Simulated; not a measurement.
# AlB (singlet): from Hartree-Fock to the top rungs at distance B1–Al2 = 1.917 Å, cc-pVDZ

How much of the correlation energy of AlB (singlet) does each wave-function method recover here?

Computed with an electronic-structure code, Gaussian basis. Level: cc-pVDZ, core rule «outside noble gas», up to 6 orbitals frozen.

The runs, in order: UHF; CCSD(T) on RHF; CCSD(T) on UHF; BCCD(T) on RHF; CISD; CCSDT(Q) on RHF; CCSDT(Q) on UHF; CCSDTQ on RHF; CASSCF and MRCISD+Q, 2 electrons in 2 orbitals; CASSCF and NEVPT2, 2 electrons in 2 orbitals; CASSCF and MRCISD+Q, 6 electrons in 8 orbitals; CASSCF and NEVPT2, 6 electrons in 8 orbitals; Full CI.

19 further runs of the same task are left out: 1 for a known fault of the program, 13 that didn't finish, 5 set aside as unsound or not needed.

## 1. The geometry

The geometry derives from a PBE0/def2-TZVP stationary point (not a proven minimum). One bond is set to the value named and the two fragments are kept rigid.

2 atoms, charge 0, spin multiplicity 1.

Atoms are counted from 1 here; the program's logs count them from 0.

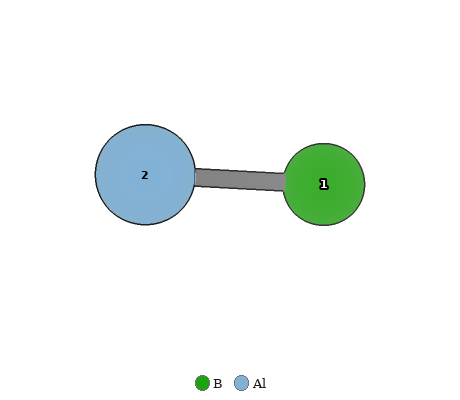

The structure; boron green, aluminium light blue; atoms are numbered from 1 in the order of the file.

In the tables R marks a restricted determinant and U an unrestricted one; 'valence' is the active space of 6 electrons in 8 orbitals; 'pair' is the active space of 2 electrons in 2 orbitals; energies count from the table's Hartree-Fock row.

## 2. UHF

Input file in.yaml:

```yaml
crystal:
  periodic: [false, false, false]
  atoms:
    - {symbol: B, position_ang: [0.000000, 0.000000, 0.000000]}
    - {symbol: Al, position_ang: [0.000000, 0.000000, 1.917000]}
basis:
  gaussian: {orbitals: cc-pVDZ}
magnetization: {spin_polarized: true, initial_magnetization: 0}
hamiltonian: {xc: hf}
output: {orbitals: {seedname: orbitals}}
```

Started as:

```
$ dft run in.yaml --threads 1 --pin off --events-out ev --progress --plain --max-ram 2393MiB
```

The log of the run:

```text
Functional definition: HF
  name "HF"
  cite "Fock, Z. Phys. 61, 126 (1930) doi:10.1007/BF01340294"
  parent pbe
  exchange = exact_x
  correlation = 0
315 factors; integrals over basis functions are off by at most 9.8e-4 eV
mean field evaluation 1: about -7247.9550 eV, gradient 3.4e0 eV
mean field evaluation 2: about -7248.0005 eV, gradient 3.5e0 eV
mean field evaluation 4: about -7248.2439 eV, gradient 8.7e-1 eV
mean field evaluation 8: about -7248.2824 eV, gradient 2.5e-1 eV
mean field evaluation 16: about -7248.5032 eV, gradient 1.5e0 eV
mean field evaluation 32: about -7249.7219 eV, gradient 1.1e-5 eV
mean field evaluation 64: about -7239.0746 eV, gradient 2.1e1 eV
mean field evaluation 96: about -7249.3397 eV, gradient 1.6e0 eV
mean field evaluation 128: about -7249.6931 eV, gradient 3.7e-1 eV
mean field evaluation 160: about -7249.2223 eV, gradient 2.5e0 eV
mean field evaluation 192: about -7245.5967 eV, gradient 4.7e0 eV
mean field evaluation 224: about -7249.5426 eV, gradient 9.0e-2 eV
mean field evaluation 256: about -7247.8117 eV, gradient 6.0e0 eV
mean field evaluation 288: about -7248.4113 eV, gradient 1.9e0 eV
mean field evaluation 320: about -7247.9948 eV, gradient 3.5e0 eV
mean field evaluation 352: about -7249.5435 eV, gradient 4.0e-4 eV
mean field evaluation 384: about -7248.2879 eV, gradient 3.9e-3 eV
mean field -7249.74950124 eV, -266.4233801139 hartree, gradient 4.3e-6 eV, S^2 1.792296; 9 other end points of the search recorded, 0 dependent functions left out
reference -7249.74950124 eV, -266.4233801139 hartree; 9, 9 occupied and 23, 23 virtual orbitals, 315 factors
Total energy: -7249.74950124 eV, -266.4233801139 hartree
```

Run time: 0.96 s. Hardware: 1 thread of Arm Neoverse V1, shared host.

From the report: ⟨S²⟩ of the determinant 1.792 (pure singlet: 0.00). The determinant is far from a pure spin state, so its energy mixes those of several spin states (harmless only where they are near-degenerate, as at dissociation).

The unrestricted solution breaks the spin symmetry, so the restricted determinant is unstable here.

## 3. CCSD(T) on RHF

Input file in.yaml:

```yaml
crystal:
  periodic: [false, false, false]
  atoms:
    - {symbol: B, position_ang: [0.000000, 0.000000, 0.000000]}
    - {symbol: Al, position_ang: [0.000000, 0.000000, 1.917000]}
basis:
  gaussian: {orbitals: cc-pVDZ}
magnetization: {spin_polarized: false}
correlation: {method: ccsd_t, electrons: outside_noble_gas}
output: {forces: true}
```

The command is unchanged.

The log of the run, cut to the lines that bear on the results:

```text
Functional definition: HF
  name "HF"
  cite "Fock, Z. Phys. 61, 126 (1930) doi:10.1007/BF01340294"
  parent pbe
[...]
315 factors; integrals over basis functions are off by at most 9.8e-4 eV
[...]
mean field -7248.32940179 eV, -266.3711924216 hartree, gradient 2.4e-6 eV, S^2 0.000000; 12 other end points of the search recorded, 0 dependent functions left out; unrestricted orbitals would lower it
[...]
determinant -7248.32940179 eV, -266.3711924216 hartree, with singles and doubles -7252.38515221 eV, -266.5202385006 hartree
determinant -7248.28790464 eV, -266.3696674296 hartree, with singles and doubles -7252.53725022 eV, -266.5258279991 hartree
determinant -7248.28790464 eV, -266.3696674296 hartree, with singles and doubles -7252.53724930 eV, -266.5258279656 hartree
[...]
determinant -7248.28790464 eV, -266.3696674296 hartree, with singles and doubles -7252.53982610 eV, -266.5259226612 hartree
[...]
unrestricted determinant -7249.74950124 eV, -266.4233801138 hartree, S^2 1.7923
6 core orbitals not correlated: weight in the atoms' cores, before any rotation towards them, 1.000 or more for the frozen orbitals, at most 0.000 for the correlated occupied ones
reference -7248.28790464 eV, -266.3696674296 hartree; 3, 3 occupied and 23, 23 virtual orbitals, 315 factors
second order -3.19821034 eV of doubles, -0.00000000 eV of singles
cycle   1  -4.25192216 eV  change   -8.2e-7 eV  update   1.8e-6
[...]
cycle   3  -4.25192471 eV  change   -8.3e-7 eV  update   4.6e-7
perturbative correction -0.29172489 eV, -0.0107206921 hartree
[...]
Total energy: -7252.83155425 eV, -266.5366434727 hartree
Atom 0 at     0.000000     0.000000     0.000000 Å, force     0.000000     0.000000    -2.738397 eV/Å
Atom 1 at     0.000000     0.000000     1.917000 Å, force    -0.000000     0.000000     2.738397 eV/Å
Dipole moment:     0.000000    -0.000000     0.267058 e Å
```

Run time: 2 s. Hardware: 1 thread of Arm Neoverse V1, shared host.

From the report: correlation -4.5436 eV; T1 0.062; largest double amplitude 0.19.

## 4. CCSD(T) on UHF

Changes to in.yaml since step 3:

```diff
@@ -7,3 +7,3 @@
   gaussian: {orbitals: cc-pVDZ}
-magnetization: {spin_polarized: false}
+magnetization: {spin_polarized: true, initial_magnetization: 0}
 correlation: {method: ccsd_t, electrons: outside_noble_gas}
```

Launched as before.

The log of the run, cut to the lines that bear on the results:

```text
Functional definition: HF
  name "HF"
  cite "Fock, Z. Phys. 61, 126 (1930) doi:10.1007/BF01340294"
  parent pbe
[...]
315 factors; integrals over basis functions are off by at most 9.8e-4 eV
[...]
mean field -7249.74950124 eV, -266.4233801139 hartree, gradient 2.9e-6 eV, S^2 1.792296; 32 other end points of the search recorded, 0 dependent functions left out
determinant -7249.74950124 eV, -266.4233801139 hartree, with singles and doubles -7252.88343042 eV, -266.5385498868 hartree
determinant -7249.72194051 eV, -266.4223672758 hartree, with singles and doubles -7252.73402100 eV, -266.5330591920 hartree
determinant -7249.68014982 eV, -266.4208314961 hartree, with singles and doubles -7252.81553091 eV, -266.5360546261 hartree
determinant -7249.66755471 eV, -266.4203686345 hartree, with singles and doubles -7252.90258225 eV, -266.5392537038 hartree
[...]
6 core orbitals not correlated: weight in the atoms' cores, before any rotation towards them, 1.000 or more for the frozen orbitals, at most 0.000 for the correlated occupied ones
reference -7249.33674577 eV, -266.4082116302 hartree; 3, 3 occupied and 23, 23 virtual orbitals, 315 factors
second order -2.70973835 eV of doubles, -0.00000000 eV of singles
cycle   1  -3.72864010 eV  change    2.5e-5 eV  update   9.2e-5
[...]
cycle   9  -3.72867040 eV  change    1.1e-7 eV  update   5.2e-7
perturbative correction -0.29679509 eV, -0.0109070186 hartree
WARN: the results are in doubt because among natural orbitals full CI differs from the method by +0.581 eV
[...]
Total energy: -7253.36221127 eV, -266.5561447586 hartree
Atom 0 at     0.000000     0.000000     0.000000 Å, force    -0.000000    -0.000000    -2.285054 eV/Å
Atom 1 at     0.000000     0.000000     1.917000 Å, force     0.000000     0.000000     2.285054 eV/Å
Dipole moment:     0.000000     0.000000     0.316533 e Å
In doubt: among natural orbitals full CI differs from the method by +0.581 eV
```

Wall time 8 s (1 thread of Arm Neoverse V1, shared host).

From the report: ⟨S²⟩ of the determinant 1.015 (pure singlet: 0.00); correlation -4.0255 eV; T1 0.064; largest double amplitude 0.19. The determinant is far from a pure spin state, so its energy mixes those of several spin states (harmless only where they are near-degenerate, as at dissociation). The program marks this result as in doubt; its last lines say why.

## 5. BCCD(T) on RHF

Input file in.yaml:

```yaml
crystal:
  periodic: [false, false, false]
  atoms:
    - {symbol: B, position_ang: [0.000000, 0.000000, 0.000000]}
    - {symbol: Al, position_ang: [0.000000, 0.000000, 1.917000]}
basis:
  gaussian: {orbitals: cc-pVDZ}
magnetization: {spin_polarized: false}
correlation: {method: bccd_t, electrons: outside_noble_gas}
```

Same command.

The log of the run, cut to the lines that bear on the results:

```text
Functional definition: HF
  name "HF"
  cite "Fock, Z. Phys. 61, 126 (1930) doi:10.1007/BF01340294"
  parent pbe
[...]
315 factors; integrals over basis functions are off by at most 9.8e-4 eV
[...]
mean field -7248.32940179 eV, -266.3711924216 hartree, gradient 2.4e-6 eV, S^2 0.000000; 12 other end points of the search recorded, 0 dependent functions left out; unrestricted orbitals would lower it
[...]
determinant -7248.32940179 eV, -266.3711924216 hartree, with singles and doubles -7252.38515221 eV, -266.5202385006 hartree
determinant -7248.28790464 eV, -266.3696674296 hartree, with singles and doubles -7252.53725022 eV, -266.5258279991 hartree
determinant -7248.28790464 eV, -266.3696674296 hartree, with singles and doubles -7252.53724930 eV, -266.5258279656 hartree
determinant -7248.03830393 eV, -266.3604947726 hartree, with singles and doubles -7251.66611919 eV, -266.4938145244 hartree
determinant -7248.32940179 eV, -266.3711924216 hartree, with singles and doubles -7252.51399886 eV, -266.5249735275 hartree
determinant -7248.28790464 eV, -266.3696674296 hartree, with singles and doubles -7252.53982598 eV, -266.5259226569 hartree
determinant -7248.28790464 eV, -266.3696674296 hartree, with singles and doubles -7252.53982610 eV, -266.5259226612 hartree
[...]
unrestricted determinant -7249.74950124 eV, -266.4233801138 hartree, S^2 1.7923
6 core orbitals not correlated: weight in the atoms' cores, before any rotation towards them, 1.000 or more for the frozen orbitals, at most 0.000 for the correlated occupied ones
reference -7248.28790464 eV, -266.3696674296 hartree; 3, 3 occupied and 23, 23 virtual orbitals, 315 factors
second order -3.19821034 eV of doubles, -0.00000000 eV of singles
cycle   1  -4.20897357 eV  change    4.3e-2 eV  update   3.0e-2
[...]
cycle  14  -4.20899180 eV  change    3.0e-6 eV  update   5.6e-6
perturbative correction -0.32986327 eV, -0.0121222516 hartree
Total energy: -7252.82675971 eV, -266.5364672769 hartree
```

Wall time 1.8 s (1 thread of Arm Neoverse V1, shared host).

From the report: correlation -4.5389 eV; largest double amplitude 0.20.

## 6. CISD

Input file in.yaml:

```yaml
crystal:
  periodic: [false, false, false]
  atoms:
    - {symbol: B, position_ang: [0.000000, 0.000000, 0.000000]}
    - {symbol: Al, position_ang: [0.000000, 0.000000, 1.917000]}
basis:
  gaussian: {orbitals: cc-pVDZ}
correlation: {active_space: {ras: {orbitals: [3, 0, 23], electrons: 6, max_holes: 2, max_particles: 2}, fixed_orbitals: true}}
```

Launched as before.

The log of the run:

```text
Functional definition: HF
  name "HF"
  cite "Fock, Z. Phys. 61, 126 (1930) doi:10.1007/BF01340294"
  parent pbe
  exchange = exact_x
  correlation = 0
315 factors; integrals over basis functions are off by at most 9.8e-4 eV
mean field evaluation 1: about -7248.0060 eV, gradient 4.8e0 eV
mean field evaluation 2: about -7248.0073 eV, gradient 4.8e0 eV
mean field evaluation 4: about -7248.2445 eV, gradient 1.2e0 eV
mean field evaluation 8: about -7248.2878 eV, gradient 7.4e-2 eV
mean field evaluation 16: about -7248.3069 eV, gradient 6.6e-1 eV
mean field evaluation 32: about -7248.2879 eV, gradient 3.9e-6 eV
mean field evaluation 64: about -7248.1034 eV, gradient 7.6e-1 eV
mean field evaluation 96: about -7248.3289 eV, gradient 7.3e-2 eV
mean field -7248.32940179 eV, -266.3711924216 hartree, gradient 2.4e-6 eV, S^2 0.000000; 11 other end points of the search recorded, 0 dependent functions left out
reference -7248.32940179 eV, -266.3711924216 hartree; 9, 9 occupied and 23, 23 virtual orbitals, 315 factors
state -7252.02453790 eV, -266.5069861692 hartree
Total energy: -7252.02453790 eV, -266.5069861692 hartree
```

Run time: 0.66 s. Hardware: 1 thread of Arm Neoverse V1, shared host.

From the report: 3,490 determinants.

## 7. CCSDT(Q) on RHF

Input file in.yaml:

```yaml
crystal:
  periodic: [false, false, false]
  atoms:
    - {symbol: B, position_ang: [0.000000, 0.000000, 0.000000]}
    - {symbol: Al, position_ang: [0.000000, 0.000000, 1.917000]}
basis:
  gaussian: {orbitals: cc-pVDZ}
magnetization: {spin_polarized: false}
correlation: {method: ccsdt_q, electrons: outside_noble_gas}
```

The command is unchanged.

The log of the run, cut to the lines that bear on the results:

```text
Functional definition: HF
  name "HF"
  cite "Fock, Z. Phys. 61, 126 (1930) doi:10.1007/BF01340294"
  parent pbe
[...]
576 factors; integrals over basis functions are off by at most 1.9e-7 eV
[...]
mean field -7248.32941848 eV, -266.3711930351 hartree, gradient 2.5e-6 eV, S^2 0.000000; 12 other end points of the search recorded, 0 dependent functions left out; unrestricted orbitals would lower it
[...]
determinant -7248.32941848 eV, -266.3711930351 hartree, with singles and doubles -7252.38518169 eV, -266.5202395839 hartree
determinant -7248.28792240 eV, -266.3696680820 hartree, with singles and doubles -7252.53727617 eV, -266.5258289529 hartree
determinant -7248.28792240 eV, -266.3696680820 hartree, with singles and doubles -7252.53727584 eV, -266.5258289407 hartree
determinant -7248.03831874 eV, -266.3604953169 hartree, with singles and doubles -7251.66614816 eV, -266.4938155889 hartree
determinant -7248.32941848 eV, -266.3711930351 hartree, with singles and doubles -7252.51403056 eV, -266.5249746923 hartree
determinant -7248.28792240 eV, -266.3696680820 hartree, with singles and doubles -7252.53985175 eV, -266.5259236037 hartree
determinant -7248.28792240 eV, -266.3696680820 hartree, with singles and doubles -7252.53985114 eV, -266.5259235813 hartree
unrestricted determinant -7249.74952560 eV, -266.4233810091 hartree, S^2 1.7923
6 core orbitals not correlated: weight in the atoms' cores, before any rotation towards them, 1.000 or more for the frozen orbitals, at most 0.000 for the correlated occupied ones
reference -7248.28792240 eV, -266.3696680820 hartree; 3, 3 occupied and 23, 23 virtual orbitals, 576 factors
second order -3.19823262 eV of doubles, -0.00000000 eV of singles
cycle   1  -3.73305654 eV  change   -5.3e-1 eV  update   1.3e-1
[...]
cycle   7  -4.63384893 eV  change    2.5e-7 eV  update   9.0e-8
perturbative correction -0.08727992 eV, -0.0032074780 hartree
Total energy: -7253.00905125 eV, -266.5431663672 hartree
```

It took 3.7 s on 1 thread of Arm Neoverse V1, shared host.

From the report: correlation -4.7211 eV; T1 0.068; largest double amplitude 0.49.

## 8. CCSDT(Q) on UHF

Changes to in.yaml since step 7:

```diff
@@ -7,3 +7,3 @@
   gaussian: {orbitals: cc-pVDZ}
-magnetization: {spin_polarized: false}
+magnetization: {spin_polarized: true, initial_magnetization: 0}
 correlation: {method: ccsdt_q, electrons: outside_noble_gas}
```

The command is unchanged.

The log of the run, cut to the lines that bear on the results:

```text
Functional definition: HF
  name "HF"
  cite "Fock, Z. Phys. 61, 126 (1930) doi:10.1007/BF01340294"
  parent pbe
[...]
576 factors; integrals over basis functions are off by at most 1.9e-7 eV
[...]
mean field -7249.74952560 eV, -266.4233810092 hartree, gradient 2.9e-6 eV, S^2 1.792296; 32 other end points of the search recorded, 0 dependent functions left out
determinant -7249.74952560 eV, -266.4233810092 hartree, with singles and doubles -7252.88346019 eV, -266.5385509812 hartree
determinant -7249.72196234 eV, -266.4223680779 hartree, with singles and doubles -7252.73405111 eV, -266.5330602987 hartree
determinant -7249.68017497 eV, -266.4208324206 hartree, with singles and doubles -7252.81556086 eV, -266.5360557268 hartree
determinant -7249.66758000 eV, -266.4203695639 hartree, with singles and doubles -7252.90261091 eV, -266.5392547571 hartree
[...]
determinant -7248.89446453 eV, -266.3919580942 hartree, with singles and doubles -7252.65183659 eV, -266.5300389707 hartree
determinant -7248.28792240 eV, -266.3696680820 hartree, with singles and doubles -7252.53985195 eV, -266.5259236111 hartree
6 core orbitals not correlated: weight in the atoms' cores, before any rotation towards them, 1.000 or more for the frozen orbitals, at most 0.000 for the correlated occupied ones
reference -7249.33676943 eV, -266.4082124995 hartree; 3, 3 occupied and 23, 23 virtual orbitals, 576 factors
second order -2.70975065 eV of doubles, -0.00000000 eV of singles
cycle   1  -3.24430096 eV  change   -5.3e-1 eV  update   1.2e-1
[...]
cycle  31  -4.25009771 eV  change    1.3e-8 eV  update   1.3e-7
perturbative correction -0.09933417 eV, -0.0036504634 hartree
WARN: the results are in doubt because among natural orbitals full CI differs from the method by +0.789 eV
Total energy: -7253.68620131 eV, -266.5680511729 hartree
In doubt: among natural orbitals full CI differs from the method by +0.789 eV
```

Run time: 15 s. Hardware: 1 thread of Arm Neoverse V1, shared host.

From the report: ⟨S²⟩ of the determinant 1.015 (pure singlet: 0.00); correlation -4.3494 eV; T1 0.064; largest double amplitude 0.58. The determinant is far from a pure spin state, so its energy mixes those of several spin states (harmless only where they are near-degenerate, as at dissociation). Mind the lines of doubt at the end of the log.

## 9. CCSDTQ on RHF

Input file in.yaml:

```yaml
crystal:
  periodic: [false, false, false]
  atoms:
    - {symbol: B, position_ang: [0.000000, 0.000000, 0.000000]}
    - {symbol: Al, position_ang: [0.000000, 0.000000, 1.917000]}
basis:
  gaussian: {orbitals: cc-pVDZ}
magnetization: {spin_polarized: false}
correlation: {method: ccsdtq, electrons: outside_noble_gas}
```

The command is unchanged.

The log of the run, cut to the lines that bear on the results:

```text
Functional definition: HF
  name "HF"
  cite "Fock, Z. Phys. 61, 126 (1930) doi:10.1007/BF01340294"
  parent pbe
[...]
576 factors; integrals over basis functions are off by at most 1.9e-7 eV
[...]
mean field -7248.32941848 eV, -266.3711930351 hartree, gradient 2.5e-6 eV, S^2 0.000000; 12 other end points of the search recorded, 0 dependent functions left out; unrestricted orbitals would lower it
[...]
determinant -7248.32941848 eV, -266.3711930351 hartree, with singles and doubles -7252.38518169 eV, -266.5202395839 hartree
determinant -7248.28792240 eV, -266.3696680820 hartree, with singles and doubles -7252.53727617 eV, -266.5258289529 hartree
determinant -7248.28792240 eV, -266.3696680820 hartree, with singles and doubles -7252.53727584 eV, -266.5258289407 hartree
determinant -7248.03831874 eV, -266.3604953169 hartree, with singles and doubles -7251.66614816 eV, -266.4938155889 hartree
determinant -7248.32941848 eV, -266.3711930351 hartree, with singles and doubles -7252.51403056 eV, -266.5249746923 hartree
determinant -7248.28792240 eV, -266.3696680820 hartree, with singles and doubles -7252.53985175 eV, -266.5259236037 hartree
determinant -7248.28792240 eV, -266.3696680820 hartree, with singles and doubles -7252.53985114 eV, -266.5259235813 hartree
unrestricted determinant -7249.74952560 eV, -266.4233810091 hartree, S^2 1.7923
6 core orbitals not correlated: weight in the atoms' cores, before any rotation towards them, 1.000 or more for the frozen orbitals, at most 0.000 for the correlated occupied ones
reference -7248.28792240 eV, -266.3696680820 hartree; 3, 3 occupied and 23, 23 virtual orbitals, 576 factors
second order -3.19823262 eV of doubles, -0.00000000 eV of singles
cycle   1  -3.73305654 eV  change   -5.3e-1 eV  update   1.3e-1
[...]
cycle  38  -4.74694097 eV  change    1.4e-7 eV  update   2.2e-7
WARN: these amplitudes may be one of several solutions (largest doubles amplitude 0.91, level shift 0.00 eV)
Total energy: -7253.03486337 eV, -266.5441149451 hartree
```

Wall time 20 s (1 thread of Arm Neoverse V1, shared host).

From the report: correlation -4.7469 eV; T1 0.067; largest double amplitude 0.91. The report flags that the cluster equations may have other roots.

(Part 1 of 2 ends here.)
